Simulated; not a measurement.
# Run report: CH₃Cl, single-point calculation

CH₃Cl, computed with RKS PBE-D4/def2-TZVPPD.

The geometry is one partner of a complex, in the basis of both. The input adds 2 ghost centres (basis functions without nuclei or electrons, not drawn) at the places of a partner molecule, so the energy is that in the basis of the pair. The geometry comes from this level: PBE0-D4/def2-TZVP.

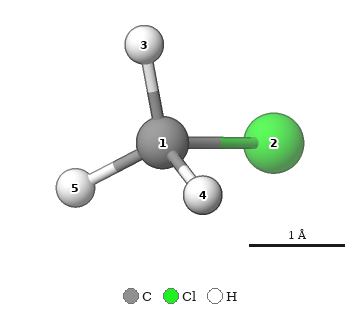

The input geometry (ball-and-stick view, seen at a tilt; atoms are numbered from 1 in the order of the input). Bond lengths as drawn: C–Cl 1.77 Å and C–H 1.09 Å.

**The input**
```yaml
crystal:
  periodic: [false, false, false]
  atoms:
    - {symbol: C, position_ang: [-0.254829, 0.006621, 1.171474]}
    - {symbol: Cl, position_ang: [1.456627, 0.182231, 0.739785]}
    - {symbol: H, position_ang: [-0.829289, -0.128520, 0.258251]}
    - {symbol: H, position_ang: [-0.574980, 0.906620, 1.691030]}
    - {symbol: H, position_ang: [-0.361457, -0.860626, 1.818712]}
basis:
  gaussian:
    orbitals: "def2-TZVPPD.json"
    ghost_atoms:
      - {symbol: N, position_ang: [0.675650, -0.005154, -3.212929]}
      - {symbol: N, position_ang: [-0.111722, -0.101072, -2.466425]}
hamiltonian: {xc: pbe, dispersion: d4}
```

Run on 4 threads of Arm Neoverse V1, 23 GiB of memory available, shared host.

Launch command:
```bash
dft run in.yaml --threads 4 --pin off --events-out ev --progress --plain --max-ram 9574MiB
```

**What the program printed**
```
Functional definition: PBE
  name "PBE"
  cite "Perdew, Burke & Ernzerhof, Phys. Rev. Lett. 77, 3865 (1996) doi:10.1103/PhysRevLett.77.3865"
  parent pbe
  parameter kappa = 0.804
  parameter beta = 0.06672455060314922
  exchange = pbe_x(kappa = kappa, mu = beta*pi^2/3)
  correlation = pbe_c(beta = beta)
1029 factors; their error is unknown
mean field evaluation 1: about -13596.8809 eV, gradient 5.1e1 eV
mean field evaluation 2: about -13587.3359 eV, gradient 7.5e1 eV
mean field evaluation 4: about -13602.7594 eV, gradient 3.3e0 eV
mean field evaluation 8: about -13602.7825 eV, gradient 3.2e-2 eV
mean field evaluation 16: about -13602.7613 eV, gradient 9.2e-6 eV
mean field -13602.76125194 eV, -499.8922557261 hartree, gradient 9.2e-6 eV, S^2 0.000000; 0 other end points of the search recorded, 0 dependent functions left out
reference -13602.76130439 eV, -499.8922576534 hartree; 13, 13 occupied and 200, 200 virtual orbitals, 1029 factors
Total energy: -13602.81158453 eV, -499.8941054144 hartree
```

**Results in brief**

```tsv
quantity	value
outcome	converged
total energy	−13602.8116 eV
mean-field energy	−13602.7613 eV
dispersion energy	−0.0503 eV
SCF solution under orbital rotations	stable
wall time	2.8 s (CPU time 5.6 s)
peak memory	0.43 GiB
```
